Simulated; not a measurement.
# Ca_Al-Bi_N (−2) in a 72-atom cell of AlN (P6_3mc), part 2 of 2

One charge state (−2) of a complex in AlN (P6_3mc), run in a cell of 72 host atoms with 1 Al and 1 N taken out and 1 Ca and 1 Bi put in.

Plane-wave PAW DFT, r2SCAN; relaxation and single points of a defect supercell at fixed charge in a uniform background.

So far: Set-up; Relaxing the atoms, r2SCAN.

**2. Relaxing the atoms, r2SCAN (continued)**

Level of this step: plane-wave PAW DFT, r2SCAN; relaxation of all atoms of a defect supercell at fixed charge in a uniform background; PAW set soft_1.

Step by step:

```tsv
step	energy less that of the first step (eV)	largest force component (eV/Å)
1	0.0000	22.8568
2	-13.8244	11.2480
3	-22.0213	5.3074
4	-26.0248	1.8017
5	-26.9508	0.7630
6	-27.4379	0.6579
7	-27.5982	0.2651
8	-27.6183	0.0855
9	-27.6215	0.0395
10	-27.6223	0.0225
11	-27.6225	0.0159
```

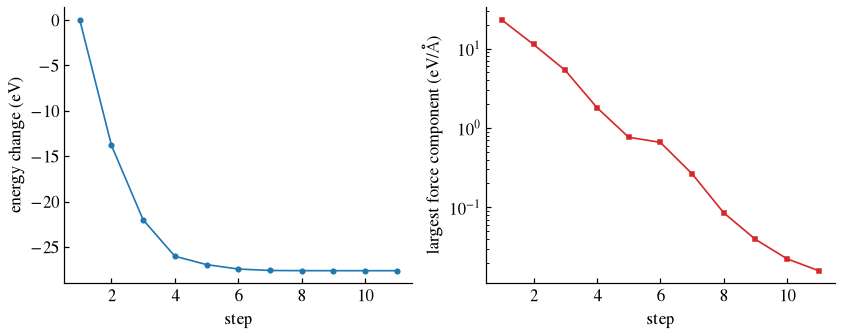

Energy and largest force along the relaxation.

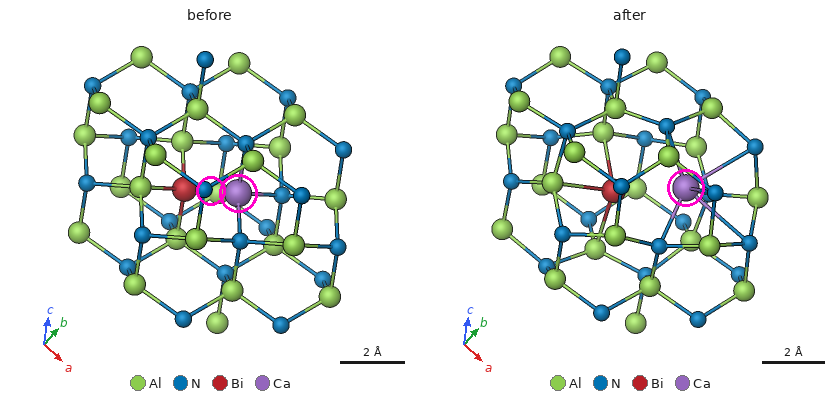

Before and after: the atoms that start within 5 Å of the centre. Ca34, which moves most, is ringed if it is among them. A ring with no atom in it marks the empty centre.

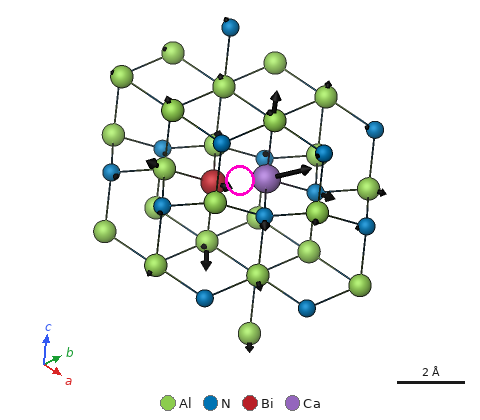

Displacements in the relaxation from the typed sites near the centre, exaggerated, the mean shift taken out; the longest in the cell stands for 1.11 Å. A ring marks the centre wherever it is empty.

The atoms that moved most (Å, from the sites as typed, ahead of the random displacement, the mean shift of all atoms taken out):

```tsv
atom	dx	dy	dz	length
Ca34	0.844	0.528	0.482	1.106
N40	0.011	0.012	0.630	0.630
Al9	0.041	0.021	-0.561	0.563
Al2	0.023	-0.391	0.182	0.432
N43	0.080	0.381	-0.126	0.409
Bi11	0.364	0.130	0.016	0.387
N35	0.296	-0.135	-0.154	0.360
Al38	0.027	0.018	-0.273	0.275
```

The largest force component ends at 0.0159 eV/Å, within the tolerance of 0.02 eV/Å. The energy fell by 27.62 eV, counted from the randomly displaced start.

The atoms nearest to the centre after the run:

```tsv
atom	distance (Å)
Bi11	0.593
Ca34	2.044
Al10	2.609
N35	2.730
N43	2.784
Al2	2.787
Al9	2.883
Al13	2.925
N40	2.969
```

**3. Single point**

The relaxed structure is kept and the sampling changed to a 2×2×2 shifted mesh. This run also reports how far each state near the gap is spread, and the spin density at the nuclei.

The sampling is now a 2×2×2 shifted mesh.

Input file qm2_M1.point/input.yaml:

```yaml
crystal:
  checkpoint: "../qm2_M1.relax.run"
  host: checkpoint
total_charge: -2
basis:
  ecutwfc: 500
  xc_grid: 2
hamiltonian:
  xc: r2scan
  pseudopotentials: { kind: paw, paw: { folder: soft_1 } }
kpoints:
  mp_grid: { grid: [2, 2, 2], shift: [0.5, 0.5, 0.5] }
magnetization:
  spin_polarized: true
  initial_magnetization: 1
  spin_locking: { lock_magnetization: hard }
scf:
  occupations: { method: fermi_dirac, width: 0.01 }
  max_iter: 60
output:
  forces: true
  eigenvalues: true
  charged_corrections:
    epsilon: [4.49, 4.49, 4.72]
    static_epsilon: [8.15, 8.15, 9.65]
    defect_position: [0.333333, 0.5, 0.47]
  eigenstates: { localisation: true }
  populations: true
  efg: {}
checkpoint:
  read: "../qm2_M1.relax.run"
  write: "../qm2_M1.point.run"
  compress: false
  write_wavefunctions: false
  write_every: 100000
```

On the command line:

```
> dft run input.yaml --threads 4 --pin off --max-ram 7536MiB --backend cpu --events-out ev --progress --plain --runs-dir out
```

Numbers of over 12 decimals in the logs are rounded to 6 here.

The log of the run:

```text
[...]
crystal.checkpoint: the structure is that of <dir>, a `relax` run, at its step 11: its result, under r2scan at a charge of -2 e; 72 atoms read, 0 with a starting moment; crystal.structure_sha256 for this input is
Bi: output.efg is read without spin–orbit coupling, which moves field gradients at and beside such atoms by some per cent and up to a factor of two; PAW files take it under magnetization.noncollinear and magnetization.spin_orbit
[...]
Crystal: 72 atoms, lattice volume = 748.907 Å³
Basis set: ecut = 500 eV, 18913 PW (Γ), exchange–correlation on 144×144×150 points (8 copies of the dense FFT grid, shifted against one another)
Bands: 226, of which v1, the nominal top of the filled ones, is band 154 counted from 1 (153 counted from 0)
Symmetry: 1 space group operations
[...]
k-points: 4 of 8 (time reversal used)
[...]
Stability of the state it starts from, as read at its close in the collinear treatment: not read, because the mixer in use, unlike msr1, does not test its closes by its own steps (another_mixer); its run was given moments
Starting moments: Σ|m| = 1 μB on 72 of 72 sites; this step starts from the density that it was given
[...]
SCF iter  10: F=-46699.318160 eV  HF=-46699.318160 eV  |F-HF|=8.15e-10  |Δ(HF+E_count)|=   1.46e-9  Δρ=4.59e-7 (↑4.59e-7 ↓4.51e-7)  dr2=4.35e-9  dr2_τ=3.93e-11  dr2_m=1.17e-10  M=1.000 μB ∫|m|=1.104 μB  ethr=5.65e-12  ⟨swp⟩=3.0  Hψ=4280  notcnv=0
SCF 1 converged in 10 iterations: F = -46699.318160 eV  dr2 = 4.35e-9
[...]
this state was not tested for a lower state beside it, because the mixer in use, unlike msr1, does not test its closes by its own steps (another_mixer; see scf.mixing.algorithm and scf.lower_state_search)
SCF converged after 10 iterations
Magnetization: 1.0000 μB (154.0000 up, 153.0000 down)
Absolute magnetization: 1.1088 μB (∫|ρ↑−ρ↓|, with the PAW one-centre terms)
[...]
Per-site moments (μB) at R_I (Å): [(0.00103017, 0.767082), (0.033423, 0.770424), (0.051971, 0.758542), [... 69 left out ...]
Free energy (F): -46699.318160 eV
[...]
Internal energy: -46699.318160 eV  (E = F + TS)
E sigma→0 (E₀):  -46699.318160 eV
Fermi energy:    12.021047 (↑ 12.103059, ↓ 11.512759) eV
[...]
--- Forces (eV/Å), atoms counted from 1 ---
  atom   1  Al     0.03033808    -0.01533396    -0.02743666
  atom   2  Al     0.01430369     0.09186101    -0.02180540
  [... 6 atoms left out ...]
  atom   9  Al     0.03178001    -0.01888665    -0.01269202
  atom  10  Al    -0.02773526     0.01059638    -0.01697533
  atom  11  Bi     0.05374816    -0.10664875     0.08135619
  [... 1 atom left out ...]
  atom  13  Al     0.04373340    -0.00123706     0.00205412
  [... 20 atoms left out ...]
  atom  34  Ca    -0.05570058     0.01380406    -0.05200531
  atom  35  N      0.06180532    -0.04559674    -0.00972602
  atom  36  N     -0.06146300     0.01560040    -0.00112001
  [... 3 atoms left out ...]
  atom  40  N     -0.04631133     0.01972679     0.07655809
  [... 2 atoms left out ...]
  atom  43  N      0.07011309    -0.01576384     0.04048920
  [... 29 atoms left out ...]
  max |Σ_I F_I| component: 1.24e-2 eV/Å
--- PAW observables at the nuclei: V_zz in 10²¹ V/m², potentials from the cell's mean, atoms counted from 1 ---
  [... 2 lines on atoms farther from the defect left out ...]
  atom   2  Al V_zz =    +1.249502   η = 0.9486   by run symmetry: allowed
            electrostatic potential = -1232.402579 V   contact ρ = 10109.036884 e/Å³   contact ρ_s (e/Å³): all electrons +1.122032, valence +1.074790
  [... 12 lines on atoms farther from the defect left out ...]
  atom   9  Al V_zz =    +3.063830   η = 0.2982   by run symmetry: allowed
[...]
atom  10  Al V_zz =    -0.885124   η = 0.9542   by run symmetry: allowed
[...]
atom  11  Bi V_zz =   -32.277492   η = 0.7810   by run symmetry: allowed
[...]
atom  13  Al V_zz =    +3.072970   η = 0.5329   by run symmetry: allowed
[...]
atom  34  Ca V_zz =    +4.405962   η = 0.4550   by run symmetry: allowed
[...]
atom  35  N  V_zz =    -2.575687   η = 0.6691   by run symmetry: allowed
[...]
atom  36  N  V_zz =    -2.261262   η = 0.3632   by run symmetry: allowed
[...]
atom  40  N  V_zz =    -2.112544   η = 0.5463   by run symmetry: allowed
[...]
atom  43  N  V_zz =    -3.360417   η = 0.1671   by run symmetry: allowed
[...]
F Makov-Payne    = n/a  (the rows are of the electrons' constant alone; dft place-levels tells what screens the charge)
[...]
--- Band table (eV; the first three rows and the last of 8) ---
[...]
[... further k-points left out ...]
--- Löwdin populations: 72 sites ---
  site symbol       q [e]    m [muB]
     0     Al      1.8661     0.0041
     1     Al      2.2221     0.2370
  [... 6 atoms left out ...]
     8     Al      2.0367     0.0012
     9     Al      2.1002     0.0007
    10     Bi     15.5532     0.0057
  [... 1 atom left out ...]
    12     Al      1.9132     0.0098
  [... 20 atoms left out ...]
    33     Ca      8.1361     0.0009
    34      N      6.2114     0.0039
    35      N      6.0776     0.0004
  [... 3 atoms left out ...]
    39      N      6.1633     0.0022
  [... 2 atoms left out ...]
    42      N      6.2033     0.0021
  [... 29 atoms left out ...]
  spilling = 0.009713 (of n_electrons = 307.000000)
```

Wall time 3.4 min (4 threads of Arm Neoverse V1, shared host); peak memory 4.8 GiB.

Under r2SCAN at a 2×2×2 shifted mesh the largest force component on this structure is 0.11 eV/Å, so it isn't at rest in these settings.

States next to the filling edge at the first k-point, on the run's own zero (eigenstates.tsv). The participation number counts the atoms that a state is spread over, of 72; bands count from 0.

```tsv
spin	band	energy (eV)	occupation	participation	largest share on	share
down	147	7.460	1.00	9.2	N40	0.28
down	148	7.776	1.00	6.1	N35	0.38
down	149	8.259	1.00	4.0	N43	0.48
down	150	9.219	1.00	7.0	Bi11	0.33
down	151	9.523	1.00	6.4	Bi11	0.34
down	152	9.843	1.00	5.4	Bi11	0.39
down	153	13.072	0.00	23.6	Al2	0.13
down	154	13.244	0.00	44.7	Ca34	0.07
down	155	13.299	0.00	44.6	Ca34	0.08
down	156	13.485	0.00	43.4	Al10	0.06
down	157	13.498	0.00	61.6	Ca34	0.04
up	148	7.769	1.00	6.1	N35	0.38
up	149	8.251	1.00	4.0	N43	0.48
up	150	9.211	1.00	7.0	Bi11	0.33
up	151	9.492	1.00	6.4	Bi11	0.34
up	152	9.836	1.00	5.4	Bi11	0.38
up	153	11.201	1.00	10.0	Al2	0.21
up	154	13.204	0.00	49.4	Al37	0.05
up	155	13.283	0.00	36.1	Ca34	0.11
up	156	13.412	0.00	36.9	Al10	0.08
up	157	13.486	0.00	52.7	Ca34	0.07
up	158	13.649	0.00	56.2	Ca34	0.05
```

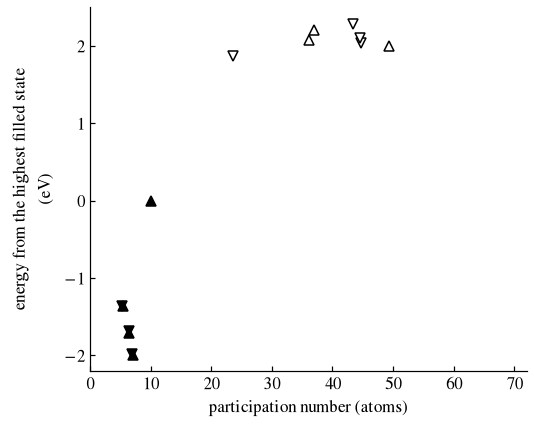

States next to the filling edge at the first k-point: energy against spread. Filled marks are occupied, open marks empty; triangles up and down are the spins.

Under r2SCAN at the first k-point of a 2×2×2 shifted mesh, the highest filled state is spin up, spread over 10 of 72 atoms, and the lowest empty one, 1.87 eV above it, is spin down, spread over 24 of 72 atoms.

Löwdin populations of the atoms near the centre, and their excess over far atoms of the same element, which can also hold differences between inequivalent host sites (the log counts sites from 0):

```tsv
atom	distance from the centre (Å)	electrons	excess
Bi11	0.59	15.553	-
Ca34	2.04	8.136	-
Al10	2.61	2.100	0.223
N35	2.73	6.211	0.122
N43	2.78	6.203	0.114
Al2	2.79	2.222	0.345
Al9	2.88	2.037	0.160
Al13	2.92	1.913	0.036
```

The largest moments in the atoms' spheres: N51 0.06, N3 0.05, N67 0.05, N8 0.03, Al2 0.03, N72 0.03 μB.

Contact couplings A = (2/3) μ0 ge μB gN μN ρs / (2S h), for each element's most abundant magnetic isotope:

```tsv
atom	isotope	distance from the centre (Å)	contact spin density (e/Å³)	A (MHz)
Al2	27Al	2.79	1.12	193.8
Al66	27Al	4.15	0.405	70.0
N51	14N	3.86	0.833	39.9
N3	14N	3.35	0.704	33.7
Al45	27Al	3.81	0.186	32.2
Al13	27Al	2.92	0.179	31.0
N67	14N	4.40	0.598	28.6
Al21	27Al	4.32	0.159	27.5
N8	14N	3.42	0.556	26.6
N72	14N	4.39	0.477	22.9
```

From the caveats of place-levels on the r2SCAN run of this state at a 2×2×2 shifted mesh, each cut to its opening words:

- charge −2 (1 μB): it parts from the run at its places by a charge that spreads by about 2.7 Å along one vector (1.4 Å or more is wide), by its potential at epsilon [4.49, 4.49, [...]
- charge −2 (1 μB): its alignment with the host at atomic sites is doubtful: the mean over the far sites moves by +0.0500 eV from their farther parts to their nearer, more than [...]
- charge −2 (1 μB): the far atoms show a dipole or second moment of the defect's charge, for which the correction takes or leaves out 0.139 eV: further moments aren't read, and [...]
- charge −2 (1 μB): flagged: stability check not made

**4. Outcome**

| Quantity | Value |
| --- | --- |
| charge | −2 |
| total moment | 1.00 μB, locked in the input |
| energy gained in the first finished relaxation of this state as set up | 27.62 eV, from the randomly displaced start |
| largest displacement from the ideal sites | 1.11 Å |
| atoms nearest to the centre | Bi 0.59, Ca 2.04, Al 2.61, N 2.73, N 2.78, Al 2.79 Å |
| highest filled state at the first k-point | spin up, spread over 10 of 72 atoms |
| lowest empty state at the first k-point | 1.87 eV above it, spin down, spread over 24 of 72 atoms |
| largest contact hyperfine coupling | 194 MHz (27Al, Al2) |

At charge −2 the cell relaxes by 27.62 eV from its start (a figure that depends in part on that start) in its first finished relaxation; after the last one (r2SCAN) atoms stand up to 1.11 Å from the ideal sites; at the first k-point the highest filled state is spread over 10 of 72 atoms and the lowest empty one lies 1.87 eV above it. place-levels (r2SCAN) holds charge −2 at 1 μB, and puts (−1/−2) at 5.18 eV above the valence top, with a gap of 4.88 eV. The energy fell by 27.622 eV from the randomly displaced start; against the sites as typed, Ca34 ends farthest off, by 1.11 Å, once the mean shift is taken out. Against a neutral run at the same places, place-levels reads the difference in charge as wide (2.71 Å where it is widest against the cell, wide from 1.40 Å); the carrier so read can be that of either run. What this leaves open: r2SCAN makes the gap too small and tends to spread out bound carriers; spin–orbit coupling, which can matter with heavy atoms, is left out; force components of up to 0.11 eV/Å remain in a run at the final settings.

[Logs are printed without paths, hosts, clocks, repeated set-up lines and the standing remarks that a program may print on its own settings, such as how far it seeks lower states.]

[Hosts, paths, dates, database ids (printed as entryN), source tags and the programs' standing remarks are cut or masked in the printed files.]

[A defect's name tells the site on which it was built; relaxed atoms can leave that site.]

[For some hosts the program warned that the k-mesh of the response run may be too coarse for force constants and the static dielectric constant; such warnings are not shown here.]
